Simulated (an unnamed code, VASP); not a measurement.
## RbBr in two plane-wave programs

One calculation is typed for both programs; each brings its own data sets and cutoff. How far apart do they land? The cell is a member of a volume series, scaled by 0.985 from a relaxed one, so a pressure remains.

Main program and level: unnamed code; plane waves, with VASP 6.6.1 beside it; single point at LDA and single point at r2SCAN.

**1. The structure**

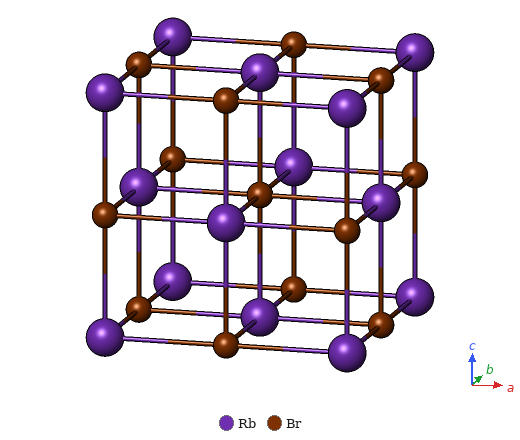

The cell as given, slightly off an axis (rubidium purple, bromine brown). This picture shows the conventional cell, with its axes. Some periodic images of atoms are drawn too.

**2. VASP: single point, LDA**

With cell and atoms fixed, the geometry can't cause a difference; cores, projectors, grids and the points listed under the comparison can.

Lines of VASP's logs that name or quote its potential files are left out.

The input asks for a relaxation, which ended at its first step since no free force or stress exceeded the threshold; so it serves as a single point.

Input file INCAR:

```
SYSTEM = RbBr
PREC = Accurate
ENCUT = 500
EDIFF = 1E-06
NELM = 100
ISMEAR = 0
SIGMA = 0.03
LREAL = .FALSE.
ALGO = Normal
GGA = CA
NBANDS = 14
LORBIT = 11
LWAVE = .FALSE.
LCHARG = .FALSE.
KPAR = 4
IBRION = 2
NSW = 30
ISIF = 4
EDIFFG = -0.01
```

Input file POSCAR:

```
RbBr
1.0
    0.0000000000      3.3204898746      3.3204898746
    3.3204898746      0.0000000000      3.3204898746
    3.3204898746      3.3204898746      0.0000000000
Rb Br
1 1
Direct
    0.0000000000      0.0000000000      0.0000000000
    0.5000000000      0.5000000000      0.5000000000
```

Input file KPOINTS:

```
Automatic mesh
0
Gamma
6 6 6
0 0 0
```

Potentials, in the order of the species: Rb_sv and Br (LDA family, release 64).

Run with:

```console
$ mpirun -np 4 vasp_std
```

Numbers of over 12 decimals in the logs are rounded to 6 here.

Output:

```text
[banner, memory and clock lines left out]
running    4 mpi-ranks, on    1 nodes
 distrk:  each k-point on    1 cores,    4 groups
 distr:  one band on    1 cores,    1 groups

 POSCAR found type information on POSCAR RbBr
 POSCAR found :  2 types and       2 ions
 LDA part: xc-table for (Slater(with rela. corr.)+CA(PZ))
 , standard interpolation
 POSCAR, INCAR and KPOINTS ok, starting setup
 FFT: planning ... GRIDC
 FFT: planning ... GRID_SOFT
 FFT: planning ... GRID
 WAVECAR not read
 entering main loop
       N       E                     dE             d eps       ncg     rms          rms(c)
DAV:   1     0.821554991626E+02    0.82155E+02   -0.66971E+03   448   0.964E+02
DAV:   2    -0.157367682223E+01   -0.83729E+02   -0.76906E+02   638   0.173E+02
DAV:   3    -0.680431758649E+01   -0.52306E+01   -0.52014E+01   580   0.446E+01
DAV:   4    -0.693241721231E+01   -0.12810E+00   -0.12807E+00   650   0.670E+00
DAV:   5    -0.693436698710E+01   -0.19498E-02   -0.19497E-02   576   0.700E-01    0.356E+00
DAV:   6    -0.674355098657E+01    0.19082E+00   -0.24632E-01   526   0.240E+00    0.241E+00
DAV:   7    -0.671715595024E+01    0.26395E-01   -0.91725E-02   556   0.156E+00    0.105E+00
DAV:   8    -0.671772759030E+01   -0.57164E-03   -0.73341E-03   544   0.488E-01    0.765E-02
DAV:   9    -0.671780082228E+01   -0.73232E-04   -0.28553E-04   602   0.913E-02    0.493E-02
DAV:  10    -0.671784954046E+01   -0.48718E-04   -0.52408E-05   488   0.446E-02    0.765E-03
DAV:  11    -0.671785018831E+01   -0.64785E-06   -0.96432E-06   556   0.164E-02
   1 F= -.67178502E+01 E0= -.67178502E+01  d E =-.671785E+01
 curvature:   0.00 expect dE= 0.000E+00 dE for cont linesearch  0.000E+00
 trial: gam= 0.00000 g(F)=  0.113E-59 g(S)=  0.282E-33 ort = 0.000E+00 (trialstep = 0.100E+01)
 search vector abs. value=  0.100E-09
 reached required accuracy - stopping structural energy minimisation
```

OUTCAR, selected parts (step 2):

```text
ion  position               nearest neighbor table
   1  0.000  0.000  0.000-   2 3.32   2 3.32   2 3.32   2 3.32   2 3.32   2 3.32
   2  0.500  0.500  0.500-   1 3.32   1 3.32   1 3.32   1 3.32   1 3.32   1 3.32

  LATTYP: Found a face centered cubic cell.
 ALAT       =     6.6409797492

 Subroutine GETGRP returns: Found 48 space group operations
 (whereof 48 operations were pure point group operations)

The static configuration has the point symmetry O_h .

 Found     16 irreducible k-points:

   k-points           NKPTS =     16   k-points in BZ     NKDIM =     16   number of bands    NBANDS=     14

   dimension x,y,z NGX =    36 NGY =   36 NGZ =   36
   dimension x,y,z NGXF=    72 NGYF=   72 NGZF=   72

   ENCUT  =  500.0 eV  36.75 Ry    6.06 a.u.   8.56  8.56  8.56*2*pi/ulx,y,z

   NELECT =      16.0000    total number of electrons

 k-points in reciprocal lattice and weights: Automatic mesh
   0.00000000  0.00000000  0.00000000       0.005
   0.16666667  0.00000000  0.00000000       0.037
   0.33333333  0.00000000  0.00000000       0.037
   0.50000000  0.00000000  0.00000000       0.019
   0.16666667  0.16666667  0.00000000       0.028
   0.33333333  0.16666667  0.00000000       0.111
   0.50000000  0.16666667  0.00000000       0.111
  -0.33333333  0.16666667  0.00000000       0.111
  -0.16666667  0.16666667  0.00000000       0.056
[...]
-0.33333333  0.33333333  0.16666667       0.111
  -0.33333333  0.50000000  0.16666667       0.056

 average (electrostatic) potential at core
       1 -36.8757       2 -70.5457

 E-fermi :  -1.4003

 k-point     1 :       0.0000    0.0000    0.0000
  band No.  band energies     occupation
    ...
      4      -9.8053      2.00000
      5      -9.8053      2.00000
      6      -1.5587      2.00000
      7      -1.5587      2.00000
      8      -1.5587      2.00000
      9       2.6423      0.00000
     10       5.4722      0.00000
     11       5.4722      0.00000
     12       5.4722      0.00000
     13       6.4948      0.00000
    ...

 k-point     2 :       0.1667    0.0000    0.0000
  band No.  band energies     occupation
    ...
      4      -9.8077      2.00000
      5      -9.7862      2.00000
      6      -1.9522      2.00000
      7      -1.6876      2.00000
      8      -1.6876      2.00000
      9       3.3760      0.00000
     10       5.3310      0.00000
     11       5.8369      0.00000
     12       5.8369      0.00000
     13       6.9754      0.00000
    ...

 k-point     3 :       0.3333    0.0000    0.0000
  band No.  band energies     occupation
    ...
      4      -9.8123      2.00000
      5      -9.7482      2.00000
      6      -2.5516      2.00000
      7      -1.9241      2.00000
      8      -1.9241      2.00000
      9       4.6520      0.00000
     10       5.6302      0.00000
     11       6.8554      0.00000
     12       6.8554      0.00000
     13       8.1566      0.00000
    ...

  Total        0.1377708      0.1377708      0.1377708      0.0000000      0.0000000     -0.0000000
  in kB        3.0146109      3.0146109      3.0146109      0.0000000      0.0000000     -0.0000000
  external PRESSURE =       3.0146109 kB  Pullay stress =       0.0000000 kB

  energy-cutoff  :      500.00
  volume of cell :       73.22
      direct lattice vectors                 reciprocal lattice vectors
     0.000000000  3.320489875  3.320489875    -0.150580191  0.150580191  0.150580191
     3.320489875  0.000000000  3.320489875     0.150580191 -0.150580191  0.150580191
     3.320489875  3.320489875  0.000000000     0.150580191  0.150580191 -0.150580191

 POSITION                                       TOTAL-FORCE (eV/Angst)
 -----------------------------------------------------------------------------------
      0.00000      0.00000      0.00000        -0.000000     -0.000000     -0.000000
      3.32049      3.32049      3.32049         0.000000      0.000000      0.000000
 -----------------------------------------------------------------------------------
    total drift:                                0.000000      0.000000      0.000000

  FREE ENERGIE OF THE ION-ELECTRON SYSTEM (eV)
  ---------------------------------------------------
  free  energy   TOTEN  =        -6.7178501883 eV

  energy  without entropy=       -6.7178501883  energy(sigma->0) =       -6.71785019

 reached required accuracy - stopping structural energy minimisation

 total charge
# of ion       s       p       d       tot
------------------------------------------
    1        1.942   5.335   0.031   7.309
    2        1.602   3.290   0.002   4.894
--------------------------------------------------
tot          3.544   8.625   0.033  12.202

[... 3 further parts left out ...]
```

**3. The unnamed code: single point, LDA**

The unnamed code runs on its default PAW (the set named soft_2) files.

The same cell, functional (in two slightly different forms), mesh and smearing now go to the unnamed code, which takes its cutoff from its data sets.

Input file input.yaml:

```yaml
crystal:
  lattice:
    - [0.0, 3.32048987, 3.32048987]
    - [3.32048987, 0.0, 3.32048987]
    - [3.32048987, 3.32048987, 0.0]
  atoms:
    - { symbol: Rb, position: [0.0, 0.0, 0.0] }
    - { symbol: Br, position: [0.5, 0.5, 0.5] }
hamiltonian:
  xc: lda
  pseudopotentials: { kind: paw }
kpoints:
  mp_grid: { grid: [6, 6, 6] }
scf:
  occupations: { method: gaussian, width: 0.03 }
  n_extra_bands: 4
output:
  forces: true
  stress: true
  eigenvalues: true
```

Run with:

```console
$ dft run input.yaml --threads 2 --pin off --max-ram 4608MiB --backend cpu --events-out ev --progress --plain --runs-dir out
```

Output:

```text
scf.n_extra_bands = 4 over 8 filled bands (N_el = 16.0): the run solves 12 bands
Engine: dft, aarch64-unknown-linux-gnu
Pseudopotentials: kind: paw
Pseudopotential: Rb, paw, valence charge 9, recommended cutoff 420 eV (normal), Rb.paw
Pseudopotential: Br, paw, valence charge 7, recommended cutoff 420 eV (normal), Br.paw
Functional definition: SPW92
  exchange = slater_x
  correlation = pw_c
Crystal: 2 atoms, lattice volume = 73.221 Å³
Basis set: ecut = 420 eV, 1459 PW (Γ)
Bands: 12, of which v1, the nominal top of the filled ones, is band 8 counted from 1 (7 counted from 0)
Symmetry: 48 space group operations
Space group: Fm-3m (ITA 225), of the structure as read, at distance tolerance 4.2e-5 Å
k-points: 16 of 216
Non-local potential: Rb, projectors of the file, l = 0: 3, l = 1: 2, l = 2: 2
Non-local potential: Br, projectors of the file, l = 0: 2, l = 1: 2, l = 2: 2
PAW form: soft (Blöchl's): semilocal exchange-correlation on the pseudo side does not see the compensation charge
PAW frozen core: Rb, regenerated for the run's functional, and the local potential with it (the file was generated under x = pbe(κ = 0.804, μ = 0.219515), c = pbe(β = 0.066725))
PAW frozen core: Br, regenerated for the run's functional, and the local potential with it (the file was generated under x = pbe(κ = 0.804, μ = 0.219515), c = pbe(β = 0.066725))
PAW one-centre angular grid: Rb, 110 points (default); XC on 64 Gauss nodes
PAW one-centre angular grid: Br, 110 points (default); XC on 64 Gauss nodes
Initial density: superposition of atomic densities (neutral atoms: chi_scale 0, normalization atom), corrected by the library's trained network
Initial wavefunctions: pseudopotential atomic-orbital guess
Functional: x = slater, c = lda
SCF iter   1: F=—  HF=-5868.127879 eV  |F-HF|=—  |Δ(HF+E_count)|=         —  Δρ=4.17e-3  dr2=8.44e-3  ethr=1.77e-3  ⟨swp⟩=7.8  Hψ=1379  notcnv=0
preconditioner: auto → none  [insulator: Δε(μ)=4.148 eV  Ē_g=13.246 eV  σ=0.030 eV  W_gap=1.00  n_scr=14 (ndim 8)  ℏωp=16.2 eV  f_vac=0.046  D(μ)=0.00/eV (n_scr^D=0)  ε∞_Penn≈2.5]
SCF iter   2: F=—  HF=-5868.126474 eV  |F-HF|=—  |Δ(HF+E_count)|=   1.41e-3  Δρ=2.04e-3  dr2=1.51e-3  ethr=5.28e-5  ⟨swp⟩=2.5  Hψ=405  notcnv=0
SCF iter   3: F=—  HF=-5868.126257 eV  |F-HF|=—  |Δ(HF+E_count)|=   2.17e-4  Δρ=3.87e-4  dr2=1.78e-4  ethr=9.43e-6  ⟨swp⟩=2.2  Hψ=302  notcnv=0
SCF iter   4: F=—  HF=-5868.126204 eV  |F-HF|=—  |Δ(HF+E_count)|=   5.31e-5  Δρ=3.33e-5  dr2=3.21e-7  ethr=1.11e-6  ⟨swp⟩=2.0  Hψ=243  notcnv=0
SCF iter   5: F=—  HF=-5868.126213 eV  |F-HF|=—  |Δ(HF+E_count)|=   8.98e-6  Δρ=8.50e-6  dr2=1.88e-8  ethr=2.01e-9  ⟨swp⟩=2.0  Hψ=320  notcnv=0
SCF iter   6: F=-5868.126213 eV  HF=-5868.126213 eV  |F-HF|=1.30e-10  |Δ(HF+E_count)|=   1.37e-9  Δρ=5.75e-7  dr2=2.05e-10  ethr=1.18e-10  ⟨swp⟩=3.5  Hψ=885  notcnv=0
SCF 1 converged in 6 iterations: F = -5868.126213 eV  dr2 = 2.05e-10
  greatest PAW one-centre occupation: 0.973 electrons in one spin orbital (limit 2), on the Rb atom at site 0 (counted from 0), in its partial waves of l = 0
SCF converged after 6 iterations
Free energy (F): -5868.126213 eV
Harris-Foulkes:  -5868.126213 eV  (|F-HF|=1.30e-10)
Internal energy: -5868.126213 eV  (E = F + TS)
E sigma→0 (E₀):  -5868.126213 eV
Fermi energy:    3.705486 eV
--- Per-component energies (eV) ---
  E_band       = -100.043684
  E_kinetic    = 328.668056
  E_local      = -768.241467  (includes V_loc(G=0)·N_el)
  E_nonlocal   = 249.323481
  E_hartree    = 192.541783
  E_xc         = -391.581124
  E_vxc        = -242.883661  (∫ρ·V_xc dr)
  E_paw        = -4684.265368  (= ΣΔE_a)
  E_vpaw       = -51.993661  (= ΣTr[D̂ρ^β])
  E_aug_tail   = -0.000002  (compensation charges beyond the density's cutoff)
  E_ewald      = -795.049343
  E_core_change = 0.477770  (= ΣΔE_core)
  E_smearing   = -0.000000  (= −TS)
  E_closure    = 0.000000  (closes the sum)
  Σ components = -5868.126213   (vs F -5868.126213, Δ=0.00e0)
--- Forces (eV/Å), atoms counted from 1 ---
  atom   1  Rb    -0.00000000     0.00000000     0.00000000
  atom   2  Br     0.00000000     0.00000000     0.00000000
  max |Σ_I F_I| component: 4.39e-30 eV/Å
--- Stress (GPa, compression-positive) ---
        0.228165      -0.000000      -0.000000
       -0.000000       0.228165      -0.000000
       -0.000000      -0.000000       0.228165
  P = ⅓ Tr σ = 0.2282 GPa (2.282 kbar)
--- Band table (eV; the first three rows and the last of 16) ---
  k-point 0: bands = [... 4 lower, -6.6447, 1.6102, 1.6102, 1.6102, 5.8006, 8.6560, 8.6560, 8.6560]
  k-point 1: bands = [... 4 lower, -6.6264, 1.2176, 1.4826, 1.4826, 6.5355, 8.5100, 9.0193, 9.0193]
  k-point 2: bands = [... 4 lower, -6.5900, 0.6203, 1.2483, 1.2483, 7.8173, 8.8028, 10.0344, 10.0344]
  k-point 15: bands = [... 4 lower, -6.6502, 1.0920, 1.1539, 1.3202, 7.5976, 9.5069, 9.5767, 10.7101]
```

The job ended after 1.9 s (2 threads of Arm Neoverse N1, shared host; peak memory 0.28 GiB).

The run ends at a pressure of 0.23 GPa.

**4. Comparison**

Known differences besides the PAW data sets themselves: the two LDA forms differ slightly; the cutoff is 420 eV in the unnamed code and 500 eV in VASP; the unnamed code makes its cores anew for this functional, VASP keeps those of its LDA data sets. Total energies have different zeros and are not compared.

The two programs side by side:

| quantity | unnamed code | VASP | difference |
| --- | --- | --- | --- |
| pressure (GPa) | 0.23 | 0.30 | -0.07 |
| gap on the k mesh (eV) | 4.190 | 4.201 | -0.011 |

**5. Further runs**

An all-electron run, which needs no data sets, serves as referee.

| run | difference in gap on the k mesh (eV) |
| --- | --- |
| as above | -0.011 |
| unnamed code's all-electron LAPW method | -0.0097 |

The further unnamed-code run took 6.5 s on 2 threads of Arm Neoverse N1, shared host.

**6. VASP: single point, LDA**

A single point gives forces, pressure and levels at one fixed geometry, so differences don't come from the geometry; what else differs is listed under the comparison. The cell compared in this pair holds 75.45 Å³, against 73.22 Å³ for the pair before.

The input asks for a relaxation, which ended at its first step since no free force or stress exceeded the threshold; so it serves as a single point.

INCAR is that of step 2.

Input file POSCAR:

```
RbBr
1.0
    0.0000000000      3.3538638684      3.3538638684
    3.3538638684      0.0000000000      3.3538638684
    3.3538638684      3.3538638684      0.0000000000
Rb Br
1 1
Direct
    0.0000000000      0.0000000000      0.0000000000
    0.5000000000      0.5000000000      0.5000000000
```

KPOINTS is that of step 2.

Run with:

```console
$ mpirun -np 4 vasp_std
```

Output:

```text
[... set-up lines as in an earlier step ...]
 entering main loop
       N       E                     dE             d eps       ncg     rms          rms(c)
DAV:   1     0.793261636775E+02    0.79326E+02   -0.65416E+03   448   0.952E+02
DAV:   2    -0.174856824190E+01   -0.81075E+02   -0.72656E+02   642   0.167E+02
DAV:   3    -0.680448475633E+01   -0.50559E+01   -0.50345E+01   606   0.440E+01
DAV:   4    -0.693838672211E+01   -0.13390E+00   -0.13388E+00   618   0.690E+00
[...]
DAV:   9    -0.671800677251E+01   -0.70541E-04   -0.33282E-04   602   0.935E-02    0.485E-02
DAV:  10    -0.671805947860E+01   -0.52706E-04   -0.52993E-05   486   0.464E-02    0.738E-03
DAV:  11    -0.671806032017E+01   -0.84157E-06   -0.87520E-06   550   0.156E-02
   1 F= -.67180603E+01 E0= -.67180603E+01  d E =-.671806E+01
[...]
reached required accuracy - stopping structural energy minimisation
```

From OUTCAR (step 6):

```text
  Total       -0.1180138     -0.1180138     -0.1180138      0.0000000      0.0000000      0.0000000
  in kB       -2.5059780     -2.5059780     -2.5059780      0.0000000      0.0000000      0.0000000
  external PRESSURE =      -2.5059780 kB  Pullay stress =       0.0000000 kB

 POSITION                                       TOTAL-FORCE (eV/Angst)
 -----------------------------------------------------------------------------------
      0.00000      0.00000      0.00000         0.000000     -0.000000      0.000000
      3.35386      3.35386      3.35386        -0.000000      0.000000     -0.000000
 -----------------------------------------------------------------------------------
    total drift:                                0.000000      0.000000      0.000000

  FREE ENERGIE OF THE ION-ELECTRON SYSTEM (eV)
  ---------------------------------------------------
  free  energy   TOTEN  =        -6.7180603202 eV

  energy  without entropy=       -6.7180603202  energy(sigma->0) =       -6.71806032

[... 2 parts as in an earlier step ...]

[... 2 further parts left out ...]
[key lines of the parts left out:]
E-fermi :  -1.5367
```

**7. The unnamed code: single point, LDA**

The same cell, functional (in two slightly different forms), mesh and smearing now go to the unnamed code, which takes its cutoff from its data sets.

The cell is a member of a volume series, scaled by 1.015 from a relaxed one, so a pressure remains.

input.yaml, the sections that differ from step 3:

```yaml
crystal:
  lattice:
    - [0.0, 3.35386387, 3.35386387]
    - [3.35386387, 0.0, 3.35386387]
    - [3.35386387, 3.35386387, 0.0]
  atoms:
    - { symbol: Rb, position: [0.0, 0.0, 0.0] }
    - { symbol: Br, position: [0.5, 0.5, 0.5] }
output:
  forces: true
  stress: true
  eigenvalues: true
  write_density: true
  write_potential: true
  elf: true
  volumetric_format: npy
# hamiltonian, kpoints, scf: as in step 3
```

Run with:

```console
$ dft run input.yaml --threads 2 --pin off --max-ram 4608MiB --backend cpu --events-out ev --progress --plain --runs-dir out
```

Output:

```text
[...]
Crystal: 2 atoms, lattice volume = 75.451 Å³
Basis set: ecut = 420 eV, 1459 PW (Γ)
Bands: 12, of which v1, the nominal top of the filled ones, is band 8 counted from 1 (7 counted from 0)
Symmetry: 48 space group operations
[...]
k-points: 16 of 216
[...]
P = ⅓ Tr σ = -0.3159 GPa (-3.159 kbar)
--- Band table (eV; the first three rows and the last of 16) ---
  k-point 0: bands = [... 4 lower, -6.9199, 1.3844, 1.3844, 1.3844, 5.4952, 8.4325, 8.4325, 8.4325]
  k-point 1: bands = [... 4 lower, -6.9047, 1.0116, 1.2665, 1.2665, 6.2079, 8.2809, 8.7852, 8.7852]
  k-point 2: bands = [... 4 lower, -6.8745, 0.4428, 1.0489, 1.0489, 7.4925, 8.5151, 9.7698, 9.7698]
  k-point 15: bands = [... 4 lower, -6.9264, 0.8936, 0.9314, 1.0971, 7.3846, 9.2133, 9.2181, 10.3596]
[key lines of the parts left out:]
SCF converged after 6 iterations
Free energy (F): -5868.125488 eV
Fermi energy:    3.439900 eV
```

Wall time 2.1 s (2 threads); peak memory 0.28 GiB.

The run ends at a pressure of -0.32 GPa.

**8. Side by side**

Compared:

| quantity | unnamed code | VASP | difference |
| --- | --- | --- | --- |
| pressure (GPa) | -0.32 | -0.25 | -0.07 |
| gap on the k mesh (eV) | 4.111 | 4.122 | -0.011 |

**9. What moves the difference**

An all-electron run, which needs no data sets, serves as referee.

| run | difference in gap on the k mesh (eV) |
| --- | --- |
| as above | -0.011 |
| unnamed code's all-electron LAPW method | -0.0099 |

The further unnamed-code run took 7.9 s on 2 threads of Arm Neoverse N1, shared host.

(Continued in part 2 of 2.)

[Lines on the potential files, build, host, timing and source positions are cut from VASP's logs without a mark.]

[Logs are printed without paths, hosts, clocks, repeated set-up lines and the standing remarks that a program may print on its own settings, such as how far it seeks lower states.]

[Hosts, paths, dates, database ids (printed as entryN), source tags and the programs' standing remarks are cut or masked in the printed files.]
